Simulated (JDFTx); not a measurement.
Wannier calculation of GaAs

System: GaAs (P6₃mc, 4 atoms in the cell).
Method: Kohn-Sham DFT of a periodic cell, PBE, PseudoDojo-SR-PBE-0.5-standard, no spin polarisation (JDFTx 1.7.0 (patched build)).

The structure derives from a Materials Project entry.

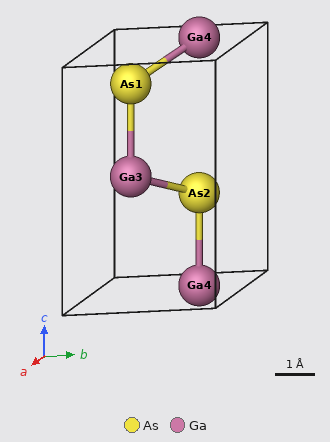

*The input geometry (ball-and-stick view of the cell of the calculation, seen slightly off an axis; atoms are numbered from 1 in the order of the input).*

Near neighbours in the crystal (not all of them lie inside the picture): As has 4 Ga at 2.45 to 2.46 Å; Ga has 4 As at 2.45 to 2.46 Å.

**The input**
```
lattice Hexagonal 7.5467921916 12.4459425960
coords-type Lattice
ion As     0.6666666667     0.3333333333     0.8740159000 1
ion As     0.3333333333     0.6666666667     0.3740159000 1
ion Ga     0.6666666667     0.3333333333     0.4999841000 1
ion Ga     0.3333333333     0.6666666667     0.9999841000 1

ion-species pseudo/As.upf
ion-species pseudo/Ga.upf
elec-cutoff 42 336
elec-ex-corr gga-PBE
kpoint-folding 5 5 3
elec-smearing Fermi 0.0018374661
elec-n-bands 37
forces-output-coords Cartesian

wannier-initial-state run.$VAR
wannier-dump-name wannier.$VAR
wannier localizationMeasure FiniteDifference bStart 20 saveWfnsRealSpace no
wannier-minimize nIterations 1000 energyDiffThreshold 1e-6
wannier-center Gaussian 0.8325 0.4466 0.9220 1.2
wannier-center Gaussian 0.4967 0.7616 0.4212 1.2
wannier-center Gaussian 0.7022 0.2576 0.8383 1.2
wannier-center Gaussian 0.3599 0.5793 0.3326 1.2
wannier-center Gaussian 0.6544 0.3788 0.8203 1.2
wannier-center Gaussian 0.3076 0.7502 0.3556 1.2
wannier-center Gaussian 0.6234 0.2863 0.8989 1.2
wannier-center Gaussian 0.2484 0.5882 0.4027 1.2
```

Run on 1 thread of Intel Xeon @ 2.50GHz (Skylake/Cascade Lake), 16 GiB of memory available, shared host.

Command:
```bash
wannier -c 1 -i wannier.in -o wannier.out
```

**The program's output**
```
*************** JDFTx 1.7.0 (patched build) ***************

Input parsed successfully to the following command list (including defaults):
[... the input with its defaults ...]

---------- Setting up symmetries ----------

Found 24 point-group symmetries of the bravais lattice
Found 12 space-group symmetries with basis
Applied RMS atom displacement 4.35714e-10 bohrs to make symmetries exact.

---------- Initializing the Grid ----------
R =
[      7.54679      -3.7734            0  ]
[            0      6.53571            0  ]
[            0            0      12.4459  ]
unit cell volume = 613.88
G =
[   0.832564   0.480681         -0  ]
[          0   0.961362          0  ]
[          0         -0   0.504838  ]
Minimum fftbox size, Smin = [  64  64  104  ]
Chosen fftbox size, S = [  64  64  108  ]

---------- Initializing tighter grid for wavefunction operations ----------
R =
[      7.54679      -3.7734            0  ]
[            0      6.53571            0  ]
[            0            0      12.4459  ]
unit cell volume = 613.88
G =
[   0.832564   0.480681         -0  ]
[          0   0.961362          0  ]
[          0         -0   0.504838  ]
Minimum fftbox size, Smin = [  48  48  76  ]
Chosen fftbox size, S = [  48  48  80  ]

---------- Exchange Correlation functional ----------
Initalized PBE GGA exchange.
Initalized PBE GGA correlation.

---------- Setting up pseudopotentials ----------
Width of ionic core gaussian charges (only for fluid interactions / plotting) set to 0

Reading pseudopotential file 'pseudo/As.upf':
  'As' pseudopotential, 'PBE' functional
  Generated using ONCVPSP code by D. R. Hamann
  15 valence electrons, 3 orbitals, 6 projectors, 1001 radial grid points, with lMax = 2
    3D    l: 2   occupation: 10.0   eigenvalue: -1.493697
    4S    l: 0   occupation:  2.0   eigenvalue: -0.532653
    4P    l: 1   occupation:  3.0   eigenvalue: -0.190913
  Core radius for overlap checks: 1.74 bohrs.

Reading pseudopotential file 'pseudo/Ga.upf':
  'Ga' pseudopotential, 'PBE' functional
  Generated using ONCVPSP code by D. R. Hamann
  13 valence electrons, 3 orbitals, 6 projectors, 1001 radial grid points, with lMax = 2
    3D    l: 2   occupation: 10.0   eigenvalue: -0.703915
    4S    l: 0   occupation:  2.0   eigenvalue: -0.328859
    4P    l: 1   occupation:  1.0   eigenvalue: -0.094784
  Core radius for overlap checks: 1.84 bohrs.

Initialized 2 species with 4 total atoms.

Folded 1 k-points by 5x5x3 to 75 k-points.

---------- Setting up k-points, bands, fillings ----------
Adding inversion symmetry to k-mesh for non-inversion-symmetric unit cell.
Reduced to 10 k-points under symmetry.
Computing the number of bands and number of electrons
Reading initial fillings from 'run.fillings'.
nElectrons:  56.000000   nBands: 37   nStates: 10

----- Setting up reduced wavefunction bases (one per k-point) -----
average nbasis = 7979.373 , ideal nbasis = 7980.887

---------- Setting up ewald sum ----------
Optimum gaussian width for ewald sums = 2.691087 bohr.
Real space sum over 1089 unit cells with max indices [  5  5  4  ]
Reciprocal space sum over 2873 terms with max indices [  6  6  8  ]

---------- Allocating electronic variables ----------
Reading eigenvalues from 'run.eigenvals'.
Initializing wave functions:  reading from 'run.wfns'

----- Initializing Supercell corresponding to k-point mesh -----
Lattice vector linear combinations in supercell:
[   5   0   0  ]
[   0   5   0  ]
[   0   0   3  ]
Supercell lattice vectors:
[  37.734  -18.867  0  ]
[  0  32.6786  0  ]
[  0  0  37.3378  ]

---------- Initializing Wannier Function solver ----------

---------- Initializing supercell grid for Wannier functions ----------
Setting up finite difference formula on k-mesh ... found a 8 neighbour formula.
nbasis = 10371 for k = [   0.000   0.000   0.000  ]

Computing initial overlaps ... done.
WannierMinimize: Iter:   0  Omega:  7.594604441200788e+01  |grad|_K:  3.395e+00
WannierMinimize: Iter:   1  Omega:  7.317236988274331e+01  |grad|_K:  2.219e+00  alpha:  4.788e-01  linmin: -3.717e-04
WannierMinimize: Iter:   2  Omega:  7.227515701687395e+01  |grad|_K:  1.130e+00  alpha:  1.000e+00  linmin: -1.394e-01
WannierMinimize: Iter:   3  Omega:  7.205018462541985e+01  |grad|_K:  7.438e-01  alpha:  1.000e+00  linmin: -5.083e-02
WannierMinimize: Iter:   4  Omega:  7.192722443850631e+01  |grad|_K:  6.502e-01  alpha:  1.000e+00  linmin: -6.111e-01
WannierMinimize: Iter:   5  Omega:  7.151078051658524e+01  |grad|_K:  9.509e-01  alpha:  1.000e+00  linmin: -2.106e-01
WannierMinimize: Iter:   6  Omega:  7.096272959894200e+01  |grad|_K:  1.551e+00  alpha:  1.000e+00  linmin: -8.639e-02
WannierMinimize: Iter:   7  Omega:  7.030501962537913e+01  |grad|_K:  1.560e+00  alpha:  1.000e+00  linmin: -8.477e-03
WannierMinimize: Iter:   8  Omega:  6.968729728108379e+01  |grad|_K:  1.360e+00  alpha:  1.000e+00  linmin: -8.325e-02
WannierMinimize: Iter:   9  Omega:  6.910318665284495e+01  |grad|_K:  1.104e+00  alpha:  1.000e+00  linmin: -1.953e-01
[... 30 further cycles ...]
WannierMinimize: Iter:  40  Omega:  5.955998996890603e+01  |grad|_K:  1.467e-02  alpha:  1.000e+00  linmin: -3.240e-01
WannierMinimize: Iter:  41  Omega:  5.955994980231470e+01  |grad|_K:  1.108e-02  alpha:  1.000e+00  linmin: -6.878e-01
WannierMinimize: Iter:  42  Omega:  5.955987801085544e+01  |grad|_K:  1.106e-02  alpha:  1.000e+00  linmin: -2.361e-01
WannierMinimize: Iter:  43  Omega:  5.955987756136978e+01  |grad|_K:  2.513e-02  alpha:  1.000e+00  linmin:  2.518e-01
WannierMinimize: Iter:  44  Omega:  5.955983514543807e+01  |grad|_K:  4.791e-03  alpha:  1.000e+00  linmin: -4.750e-01
WannierMinimize: Iter:  45  Omega:  5.955983205571462e+01  |grad|_K:  2.371e-03  alpha:  1.000e+00  linmin: -5.866e-01
WannierMinimize: Iter:  46  Omega:  5.955983018437573e+01  |grad|_K:  1.935e-03  alpha:  1.000e+00  linmin: -3.026e-01
WannierMinimize: Iter:  47  Omega:  5.955982875879243e+01  |grad|_K:  1.765e-03  alpha:  1.000e+00  linmin: -2.873e-01
WannierMinimize: Iter:  48  Omega:  5.955982828775288e+01  |grad|_K:  3.073e-03  alpha:  1.000e+00  linmin:  2.109e-01
WannierMinimize: Iter:  49  Omega:  5.955982741067351e+01  |grad|_K:  1.101e-03  alpha:  1.000e+00  linmin: -5.550e-01
WannierMinimize: Converged (|Delta Omega|<1.000000e-06 for 2 iters).

Optimum spread:
	Omega:  5.955982741067351e+01
	OmegaI: 5.482025875761403e+01

Centers in lattice coords:
	[ 0.926699 0.463346 0.922818 ] spread: 7.30316 bohr^2
	[ 0.463338 0.536649 0.422823 ] spread: 7.30361 bohr^2
	[ 0.536664 0.463349 0.922821 ] spread: 7.30401 bohr^2
	[ 0.333349 0.66668 0.228975 ] spread: 7.86882 bohr^2
	[ 0.666657 0.333331 0.728977 ] spread: 7.86921 bohr^2
	[ 0.463345 0.926682 0.422825 ] spread: 7.30416 bohr^2
	[ 0.536647 0.0733081 0.922822 ] spread: 7.30359 bohr^2
	[ 0.0733011 0.536656 0.422816 ] spread: 7.30326 bohr^2
Dumping 'wannier.mlwfH' ... done. Relative discarded imaginary part: 2.188816e-09
Done!
```

**Summary**

| quantity | value |
| --- | --- |
| outcome | converged |
| space group (tolerance 0.01 Å) | P6₃mc (186) |
| wall time | 5.6 s |
| peak memory | 0.15 GiB |

**Notes**

Points of doubt noted for this run: coarse mesh; may be a local minimum.
